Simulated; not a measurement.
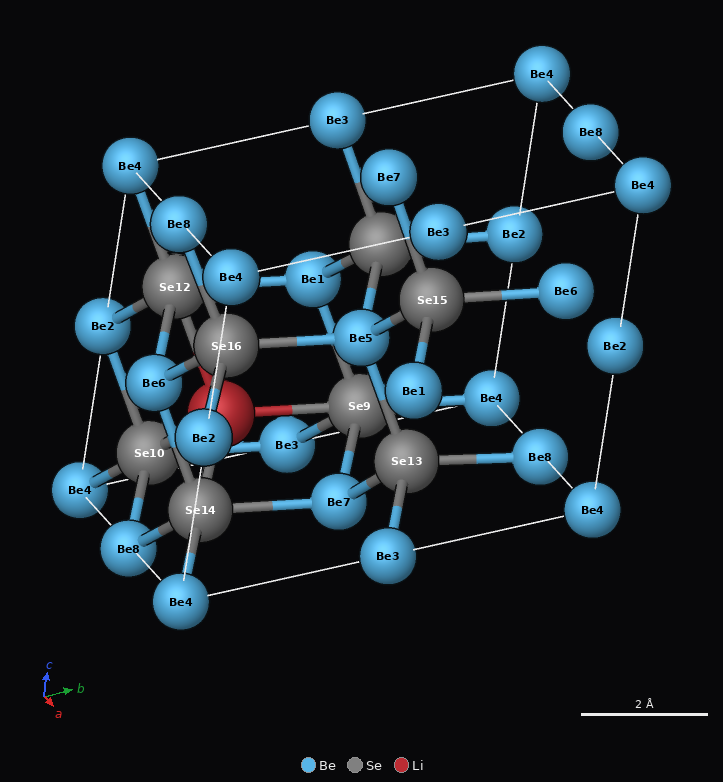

Fig. 1: The structure (ball-and-stick view of the cell of the calculation, seen slightly off an axis; atoms are numbered from 1 in the order of the input).

**Single-point calculation of LiBe8Se8**

The run: single-point calculation of LiBe8Se8 (defect cell, 17 atoms in the cell). Method and program: DFT, PBEsol, plane waves, PAW, spin-polarised.

The structure derives from a Materials Project entry. Figures and captions count atoms from 1; the log counts them from 0 in places.

Input file:
```yaml
crystal:
  lattice:
    - [-5.1287175272, 5.1287175272, 0.0]
    - [0.0, 5.1287175272, -5.1287175272]
    - [-5.1287175272, 0.0, -5.1287175272]
  atoms:
    - { symbol: Be, position: [-0.0053341103, 0.5066582943, 0.5052086283] }
    - { symbol: Be, position: [-0.0051143017, -0.0039228451, 0.5052973111] }
    - { symbol: Be, position: [-0.0051926686, 0.5065499478, -0.0052403542] }
    - { symbol: Be, position: [-3.8779e-05, 0.0013406967, -7.02396e-05] }
    - { symbol: Be, position: [0.4999519964, 0.5011085377, 0.4999319552] }
    - { symbol: Be, position: [0.5052278155, -0.0039443899, 0.5052181325] }
    - { symbol: Be, position: [0.5052418297, 0.5066482539, -0.0053739973] }
    - { symbol: Be, position: [0.5053029203, -0.0039240835, -0.0051359896] }
    - { symbol: Se, position: [0.1216792725, 0.6360537354, 0.1216551371] }
    - { symbol: Se, position: [0.121938326, 0.1232852723, 0.1219351955] }
    - { symbol: Se, position: [0.1262886987, 0.6258611751, 0.6245158655] }
    - { symbol: Se, position: [0.1218715833, 0.1231874657, 0.6343753208] }
    - { symbol: Se, position: [0.6245378916, 0.6258534831, 0.1262689908] }
    - { symbol: Se, position: [0.6343933692, 0.1231732648, 0.1218604223] }
    - { symbol: Se, position: [0.6245046133, 0.6257736095, 0.6244817466] }
    - { symbol: Se, position: [0.624650469, 0.1273585947, 0.6246377454] }
    - { symbol: Li, position: [0.25002699, 0.2518702607, 0.2500126493], spin: 1.0 }
basis:
  ecutwfc: 420
  xc_grid: 2
kpoints:
  mp_grid: { grid: [2, 2, 2], shift: [0.0, 0.0, 0.0] }
hamiltonian:
  xc: pbesol
scf:
  occupations: { method: gaussian, width: 0.02 }
  mixing: { preconditioner: kerker_dos }
output:
  forces: true
  eigenvalues: true
magnetization:
  spin_polarized: true
```

Launched with:
```bash
dft run input.yaml --threads 4 --pin off --max-ram 8192MiB --backend cpu --events-out ev --progress --plain --runs-dir out
```

Output:
```
Engine: dft, x86_64-unknown-linux-gnu
Pseudopotentials: kind: paw
Pseudopotential: Be, paw, valence charge 2, recommended cutoff 420 eV (normal), Be.paw
Pseudopotential: Se, paw, valence charge 16, recommended cutoff 420 eV (normal), Se.paw
Pseudopotential: Li, paw, valence charge 3, recommended cutoff 420 eV (normal), Li.paw
Functional definition: PBEsol
  exchange = pbesol_x
  correlation = pbesol_c
Crystal: 17 atoms, lattice volume = 269.809 Å³
Basis set: ecut = 420 eV, 5209 PW (Γ), exchange–correlation on 100×100×100 points (8 copies of the dense FFT grid, shifted against one another)
Bands: 91, of which v1, the nominal top of the filled ones, is band 74 counted from 1 (73 counted from 0)
Symmetry: 1 space group operations
Space group: P1 (ITA 1), of the structure as read, at distance tolerance 6.5e-5 Å
Magnetic group: BNS 1.1 (UNI 1), of the structure as read, at distance tolerance 6.5e-5 Å
k-points: 8
Non-local potential: Be, projectors of the file, l = 0: 2, l = 1: 2, l = 2: 1
Non-local potential: Se, projectors of the file, l = 0: 2, l = 1: 2, l = 2: 3, l = 3: 1
Non-local potential: Li, projectors of the file, l = 0: 3, l = 1: 2, l = 2: 1
PAW form: soft (Blöchl's): semilocal exchange-correlation on the pseudo side does not see the compensation charge
PAW frozen core: Be, regenerated for the run's functional, and the local potential with it (the file was generated under x = pbe(κ = 0.804, μ = 0.2195149727645171), c = pbe(β = 0.06672455060314922))
PAW frozen core: Se, regenerated for the run's functional, and the local potential with it (the file was generated under x = pbe(κ = 0.804, μ = 0.2195149727645171), c = pbe(β = 0.06672455060314922))
PAW one-centre angular grid: Be, 110 points (default); XC on 64 Gauss nodes
PAW one-centre angular grid: Se, 590 points (default); XC on 64 Gauss nodes
PAW one-centre angular grid: Li, 110 points (default); XC on 64 Gauss nodes
Initial density: superposition of atomic densities (chi_scale 0.1, normalization cell, long waves kept (reshape's long-wave potential 0.03 eV rms))
Starting moments: Σ|m| = 1 μB on 1 of 17 sites
Initial wavefunctions: pseudopotential atomic-orbital guess
Functional: x = pbesol(κ = 0.804, μ = 0.12345679012345678), c = pbesol(β = 0.046)
spin=Collinear: DOS-adaptive Kerker preconditioning applied to the charge; magnetization (m = ρ↑ − ρ↓) channel mixes plain (no charge-response kernel on spin).
SCF iter   1: F=—  HF=-44331.274786 eV  |F-HF|=—  |Δ(HF+E_count)|=         —  Δρ=3.57e-2 (↑3.06e-2 ↓3.57e-2)  dr2=5.82e0  dr2_m=1.86e0  M=0.250 μB ∫|m|=0.280 μB  β_m=0.30  ethr=3.10e-3  ⟨swp⟩=9.8  Hψ=6644  notcnv=0  defer=20
SCF iter   2: F=—  HF=-44331.312128 eV  |F-HF|=—  |Δ(HF+E_count)|=   3.73e-2  Δρ=2.69e-2 (↑2.28e-2 ↓2.69e-2)  dr2=4.52e0  dr2_m=9.22e-1  M=0.250 μB ∫|m|=0.259 μB  β_m=0.30  ethr=3.10e-3  ⟨swp⟩=1.1  Hψ=1691  notcnv=0  defer=34
SCF iter   3: F=—  HF=-44330.127980 eV  |F-HF|=—  |Δ(HF+E_count)|=    1.18e0  Δρ=1.59e-2 (↑1.59e-2 ↓1.53e-2)  dr2=4.50e-1  dr2_m=4.62e-1  M=0.250 μB ∫|m|=0.256 μB  β_m=0.30  ethr=3.07e-3  ⟨swp⟩=2.9  Hψ=1909  notcnv=0  defer=34
SCF iter   4: F=—  HF=-44330.264520 eV  |F-HF|=—  |Δ(HF+E_count)|=   1.37e-1  Δρ=1.16e-2 (↑1.16e-2 ↓1.12e-2)  dr2=3.49e-1  dr2_m=2.30e-1  M=0.250 μB ∫|m|=0.257 μB  β_m=0.30  ethr=3.06e-4  ⟨swp⟩=2.0  Hψ=1776  notcnv=0  defer=136
SCF iter   5: F=—  HF=-44330.337856 eV  |F-HF|=—  |Δ(HF+E_count)|=   7.33e-2  Δρ=7.57e-3 (↑7.03e-3 ↓7.57e-3)  dr2=4.22e-2  dr2_m=1.13e-1  M=0.249 μB ∫|m|=0.257 μB  β_m=0.30  ethr=2.38e-4  ⟨swp⟩=2.3  Hψ=2648  notcnv=0  defer=136
SCF iter   6: F=—  HF=-44330.354703 eV  |F-HF|=—  |Δ(HF+E_count)|=   1.68e-2  Δρ=5.37e-3 (↑4.98e-3 ↓5.37e-3)  dr2=2.83e-2  dr2_m=5.68e-2  M=0.250 μB ∫|m|=0.258 μB  β_m=0.30  ethr=2.87e-5  ⟨swp⟩=2.4  Hψ=2881  notcnv=0  defer=136
Mixer restart at iter 6: flushing history
spin-set hold released at iteration 6 (site moments contracting): the magnetisation degrees of freedom join the quasi-Newton model from the next iteration; the mixer history was flushed
SCF iter   7: F=—  HF=-44330.370622 eV  |F-HF|=—  |Δ(HF+E_count)|=   1.59e-2  Δρ=3.85e-3 (↑3.53e-3 ↓3.85e-3)  dr2=2.07e-2  dr2_m=2.85e-2  M=0.250 μB ∫|m|=0.259 μB  β_m=0.65  ethr=1.93e-5  ⟨swp⟩=2.0  Hψ=1996  notcnv=0  defer=136
SCF iter   8: F=—  HF=-44330.390363 eV  |F-HF|=—  |Δ(HF+E_count)|=   1.97e-2  Δρ=3.49e-4 (↑3.32e-4 ↓3.49e-4)  dr2=5.80e-3  dr2_m=2.94e-6  M=0.250 μB ∫|m|=0.263 μB  β_m=0.69  ethr=1.41e-5  ⟨swp⟩=2.0  Hψ=2000  notcnv=0  defer=136
SCF iter   9: F=—  HF=-44330.389603 eV  |F-HF|=—  |Δ(HF+E_count)|=   7.60e-4  Δρ=2.22e-4 (↑2.22e-4 ↓2.21e-4)  dr2=2.99e-3  dr2_m=4.69e-6  M=0.250 μB ∫|m|=0.264 μB  β_m=0.85  ethr=3.95e-6  ⟨swp⟩=1.1  Hψ=1326  notcnv=0  defer=136
SCF iter  10: F=—  HF=-44330.388716 eV  |F-HF|=—  |Δ(HF+E_count)|=   8.87e-4  Δρ=7.72e-5 (↑7.69e-5 ↓7.72e-5)  dr2=1.36e-4  dr2_m=3.48e-7  M=0.250 μB ∫|m|=0.265 μB  β_m=0.92  ethr=2.03e-6  ⟨swp⟩=2.0  Hψ=1901  notcnv=0  defer=136
SCF iter  11: F=—  HF=-44330.388679 eV  |F-HF|=—  |Δ(HF+E_count)|=   3.71e-5  Δρ=2.53e-5 (↑2.43e-5 ↓2.53e-5)  dr2=1.56e-5  dr2_m=4.54e-8  M=0.250 μB ∫|m|=0.265 μB  β_m=0.96  ethr=9.25e-8  ⟨swp⟩=2.4  Hψ=2141  notcnv=0  defer=136
SCF iter  12: F=—  HF=-44330.388624 eV  |F-HF|=—  |Δ(HF+E_count)|=   5.52e-5  Δρ=1.04e-5 (↑1.02e-5 ↓1.04e-5)  dr2=3.08e-6  dr2_m=1.15e-9  M=0.250 μB ∫|m|=0.264 μB  β_m=0.98  ethr=1.06e-8  ⟨swp⟩=2.0  Hψ=2528  notcnv=0  defer=136
SCF iter  13: F=—  HF=-44330.388624 eV  |F-HF|=—  |Δ(HF+E_count)|=   1.38e-7  Δρ=4.15e-6 (↑4.14e-6 ↓4.15e-6)  dr2=4.70e-7  dr2_m=1.32e-10  M=0.250 μB ∫|m|=0.264 μB  β_m=0.83  ethr=2.10e-9  ⟨swp⟩=2.0  Hψ=2497  notcnv=0  defer=136
SCF iter  14: F=—  HF=-44330.388623 eV  |F-HF|=—  |Δ(HF+E_count)|=   3.53e-7  Δρ=2.19e-6 (↑2.19e-6 ↓2.16e-6)  dr2=1.17e-7  dr2_m=4.26e-10  M=0.250 μB ∫|m|=0.264 μB  β_m=0.91  ethr=3.20e-10  ⟨swp⟩=2.0  Hψ=2497  notcnv=0  defer=136
SCF iter  15: F=-44330.388623 eV  HF=-44330.388623 eV  |F-HF|=1.88e-9  |Δ(HF+E_count)|=   2.07e-8  Δρ=6.91e-7 (↑6.80e-7 ↓6.91e-7)  dr2=9.61e-9  dr2_m=4.45e-11  M=0.250 μB ∫|m|=0.264 μB  ethr=6.80e-11  ⟨swp⟩=11.2  Hψ=5773  notcnv=0
SCF 1 converged in 15 iterations: F = -44330.388623 eV  dr2 = 9.61e-9
  greatest PAW one-centre occupation: 1.000 electrons in one spin orbital (limit 2), on the Li atom at site 16 (counted from 0), in its partial waves of l = 0
```

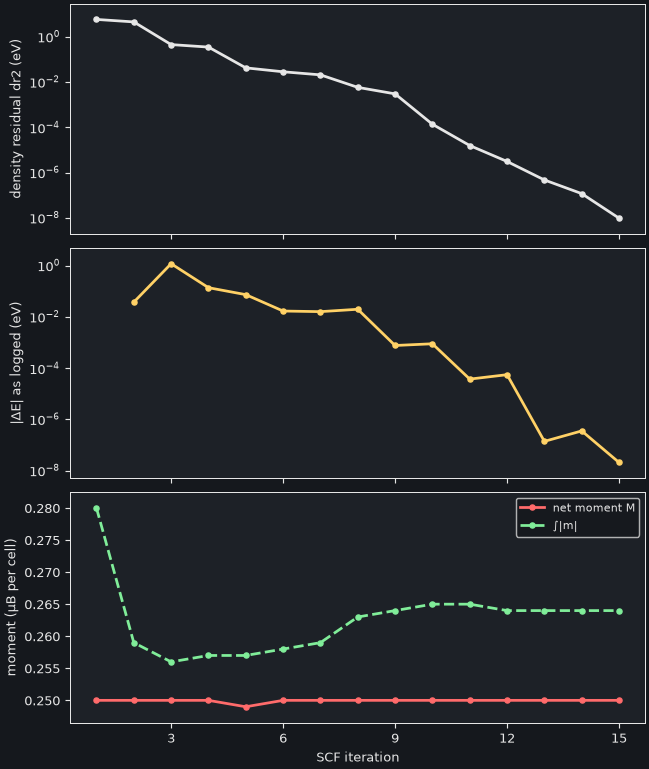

Fig. 2: Convergence of the self-consistent field: density residual dr2, size of the energy change and magnetic moment against the SCF iteration. The residual falls at every step. The net moment stays at 0.2 μB per cell.

```
SCF converged after 15 iterations
Magnetization: 0.2499 μB (73.6249 up, 73.3751 down)
Absolute magnetization: 0.2636 μB (∫|ρ↑−ρ↓|, with the PAW one-centre terms)
Spin contamination: 0.0001 ħ² per cell (⟨S²⟩ above its minimum at these occupations)
Per-site moments (μB) at R_I (Å): [(0.007740543474894411, 0.904442621562049), (0.007669632397264408, 0.9046306974185291), (0.007774066822749312, 0.9047025611160322), (0.01942562522813542, 0.8923521700744573), (0.013178484941694431, 0.9128139266878675), (0.007775079791785635, 0.9044532698960952), (0.007738444128897076, 0.9044713470160747), (0.007667640408145656, 0.9046464231119463), (0.0005216226300612843, 0.8923521700744573), (0.00051665664749094, 0.8939159701036908), (-0.00020164492236807882, 0.904442621562049), (0.0005230776634541095, 0.8930055786353871), (-0.0002020587386514414, 0.9044713470160747), (0.0005224497269908903, 0.8930383488894861), (-0.0002017519461104342, 0.9044782891176151), (-0.00020670492039457687, 0.9044532698960952), (0.0037001572849490257, 0.9385152718366369)]
Free energy (F): -44330.388623 eV
Harris-Foulkes:  -44330.388623 eV  (|F-HF|=1.88e-9)
Internal energy: -44330.386689 eV  (E = F + TS)
E sigma→0 (E₀):  -44330.387656 eV
Entropy (-TS):   -0.001934 eV (-0.114 meV/atom)
Fermi energy:    10.785119 eV
--- Per-component energies (eV) ---
  E_band       = -3107.414345
  E_kinetic    = 1146.902125
  E_local      = -20109.271682  (includes V_loc(G=0)·N_el)
  E_nonlocal   = -4744.516799
  E_hartree    = 9921.920048
  E_xc         = -999.599475
  E_vxc        = -972.689308  (∫ρ·V_xc dr)
  E_paw        = -15415.958109  (= ΣΔE_a)
  E_vpaw       = 1728.323732  (= ΣTr[D̂ρ^β])
  E_aug_tail   = -0.004576  (compensation charges beyond the density's cutoff)
  E_ewald      = -14138.002077
  E_core_change = 8.143854  (= ΣΔE_core)
  E_smearing   = -0.001934  (= −TS)
  E_closure    = -0.000000  (closes the sum)
  Σ components = -44330.388623   (vs F -44330.388623, Δ=0.00e0)
--- Forces (eV/Å), atoms counted from 1 ---
  atom   1  Be     0.00255439    -0.00063638     0.00776045
  atom   2  Be     0.00462629     0.00545524     0.00357612
  atom   3  Be    -0.00230087    -0.00190325     0.00053956
  atom   4  Be    -0.00281792     0.01254875    -0.01321070
  atom   5  Be    -0.00386969     0.00137857    -0.00120513
  atom   6  Be     0.00368669    -0.00368364     0.00386752
  atom   7  Be     0.00183928    -0.00804205    -0.00015647
  atom   8  Be     0.00399406    -0.00381847    -0.00567063
  atom   9  Se    -0.01265757    -0.00340547     0.00375517
  atom  10  Se     0.00308261    -0.00557783     0.00603768
  atom  11  Se    -0.00330971     0.00143117     0.00045055
  atom  12  Se    -0.00133380     0.00223665    -0.00393686
  atom  13  Se    -0.00322913     0.00001883    -0.00087691
  atom  14  Se    -0.00110528     0.00420319    -0.00206291
  atom  15  Se     0.00358776     0.00097666    -0.00048792
  atom  16  Se     0.00424512     0.00632170    -0.00610292
  atom  17  Li     0.00300685    -0.00750144     0.00772133
  max |Σ_I F_I| component: 2.21e-6 eV/Å
--- Band table (eV; the first three rows and the last of 16) ---
  k-point 0 ↑: bands = ["-39.6714", "-39.6685", "-39.6684", "-39.6655", "-39.6557", "-39.6556", "-39.6553", "-39.6548", "-39.6547", "-39.6542", "-39.6516", "-39.6515", "-39.6464", "-39.6463", "-39.6462", "-39.6461", "-39.6460", "-39.6460", "-39.6428", "-39.6428", "-39.3506", "-39.3506", "-39.3503", "-39.3502", "-39.3502", "-39.3497", "-39.3496", "-39.3495", "-39.3484", "-39.3476", "-39.3474", "-39.3473", "-39.3424", "-39.3424", "-39.3421", "-39.3420", "-39.3420", "-39.3416", "-39.3415", "-39.3415", "-37.3858", "-6.7150", "-5.4043", "-5.4042", "-5.4010", "-5.3227", "-4.8375", "-4.8372", "-4.8362", "1.2365", "1.3297", "1.3312", "1.3315", "2.0079", "2.0916", "2.0917", "4.1908", "4.1918", "4.1946", "4.5628", "4.5633", "4.5642", "5.9171", "5.9180", "5.9209", "6.1466", "6.1466", "6.1669", "6.1672", "6.1694", "7.1851", "7.1864", "7.1867", "9.4486", "9.4531", "9.4535", "11.2289", "11.2296", "11.3295", "11.4699", "11.4699", "11.4703", "11.5504", "11.7630", "11.9218", "11.9218", "11.9236", "12.8219", "12.8234", "12.8239", "12.9588"]
  k-point 1 ↑: bands = ["-39.6710", "-39.6689", "-39.6684", "-39.6656", "-39.6555", "-39.6552", "-39.6551", "-39.6550", "-39.6548", "-39.6544", "-39.6516", "-39.6515", "-39.6463", "-39.6462", "-39.6462", "-39.6462", "-39.6460", "-39.6460", "-39.6428", "-39.6428", "-39.3506", "-39.3505", "-39.3502", "-39.3501", "-39.3501", "-39.3499", "-39.3498", "-39.3496", "-39.3482", "-39.3477", "-39.3475", "-39.3473", "-39.3424", "-39.3423", "-39.3420", "-39.3420", "-39.3419", "-39.3418", "-39.3416", "-39.3415", "-37.3858", "-6.2265", "-6.0666", "-5.3120", "-5.3084", "-5.1990", "-5.0384", "-4.9811", "-4.9806", "1.7994", "2.1092", "2.1109", "2.2650", "2.2666", "2.3193", "3.4471", "3.6924", "4.0400", "4.0434", "4.0509", "4.2393", "4.2757", "4.2758", "4.8323", "4.8358", "5.2166", "5.2177", "5.2221", "5.2498", "6.4601", "6.4624", "6.6106", "6.6128", "10.8394", "10.8463", "10.9037", "11.1794", "11.2313", "11.2327", "11.5579", "11.7185", "12.7402", "12.7433", "13.1255", "13.1298", "13.9118", "14.0131", "14.0169", "14.2966", "14.2995", "14.4112"]
  k-point 2 ↑: bands = ["-39.6710", "-39.6689", "-39.6684", "-39.6656", "-39.6555", "-39.6552", "-39.6551", "-39.6550", "-39.6548", "-39.6544", "-39.6517", "-39.6515", "-39.6463", "-39.6462", "-39.6462", "-39.6462", "-39.6460", "-39.6460", "-39.6428", "-39.6428", "-39.3506", "-39.3505", "-39.3503", "-39.3500", "-39.3499", "-39.3499", "-39.3498", "-39.3496", "-39.3482", "-39.3476", "-39.3475", "-39.3474", "-39.3424", "-39.3424", "-39.3421", "-39.3419", "-39.3419", "-39.3417", "-39.3417", "-39.3416", "-37.3858", "-6.2267", "-6.0663", "-5.3120", "-5.3084", "-5.1992", "-5.0379", "-4.9812", "-4.9807", "1.7993", "2.1090", "2.1114", "2.2657", "2.2669", "2.3186", "3.4453", "3.6924", "4.0395", "4.0421", "4.0505", "4.2411", "4.2755", "4.2766", "4.8333", "4.8358", "5.2176", "5.2180", "5.2221", "5.2489", "6.4604", "6.4616", "6.6110", "6.6125", "10.8413", "10.8476", "10.9036", "11.1785", "11.2315", "11.2323", "11.5577", "11.7188", "12.7424", "12.7433", "13.1256", "13.1290", "13.9122", "14.0122", "14.0161", "14.2957", "14.2994", "14.4096"]
  k-point 7 ↓: bands = ["-39.6712", "-39.6686", "-39.6684", "-39.6658", "-39.6551", "-39.6550", "-39.6548", "-39.6541", "-39.6540", "-39.6536", "-39.6512", "-39.6511", "-39.6458", "-39.6456", "-39.6456", "-39.6455", "-39.6454", "-39.6454", "-39.6422", "-39.6422", "-39.3504", "-39.3503", "-39.3500", "-39.3497", "-39.3497", "-39.3496", "-39.3495", "-39.3494", "-39.3484", "-39.3478", "-39.3477", "-39.3475", "-39.3424", "-39.3423", "-39.3420", "-39.3419", "-39.3418", "-39.3417", "-39.3417", "-39.3415", "-37.3807", "-6.2167", "-6.0579", "-5.3062", "-5.3060", "-5.1893", "-5.0333", "-4.9781", "-4.9776", "1.8351", "2.1288", "2.1290", "2.2826", "2.2829", "2.3427", "3.4776", "3.7084", "4.0572", "4.0578", "4.0662", "4.2588", "4.2848", "4.2851", "4.8475", "4.8477", "5.2294", "5.2339", "5.2340", "5.2569", "6.4699", "6.4704", "6.6216", "6.6219", "10.8837", "10.8867", "10.9502", "11.2163", "11.2652", "11.2654", "11.5864", "11.7494", "12.7667", "12.7674", "13.1573", "13.1579", "13.9521", "14.0438", "14.0467", "14.3228", "14.3250", "14.4442"]
```

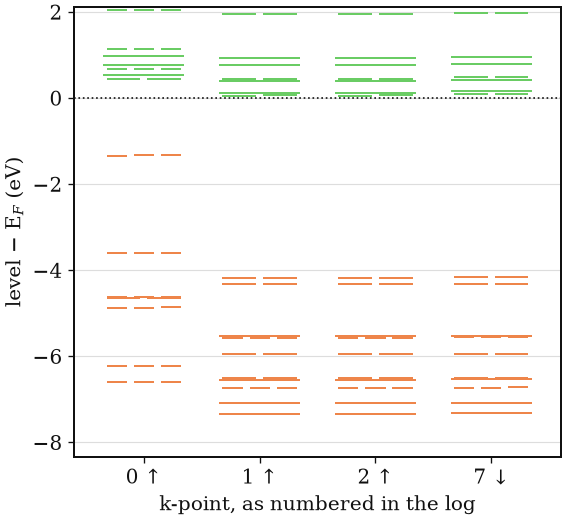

Fig. 3: Kohn–Sham levels near the Fermi level (dotted) at the few k-points that the log prints; levels within 0.02 eV of each other stand side by side. The system is metallic on the full mesh.

Summary:

| quantity | value |
| --- | --- |
| outcome | converged |
| electrons treated | 147 |
| free energy | −44330.3886 eV |
| Fermi energy | 10.785 eV |
| gap on the k-point mesh | none (metallic) |
| net moment of the cell | 0.25 μB |
| integrated absolute moment | 0.26 μB |
| largest force (length of the vector) | 0.018 eV/Å |
| hardware | 4 threads of AMD EPYC (Zen 4), 16 GiB of memory available, shared host |
| wall time | 4.8 s (CPU time 18 s) |
| peak memory | 1.1 GiB |

Settings chosen away from the usual ones: scf.mixing.preconditioner set to kerker_dos. The k-point mesh is coarse for a cell of this size, so the results may not be converged.
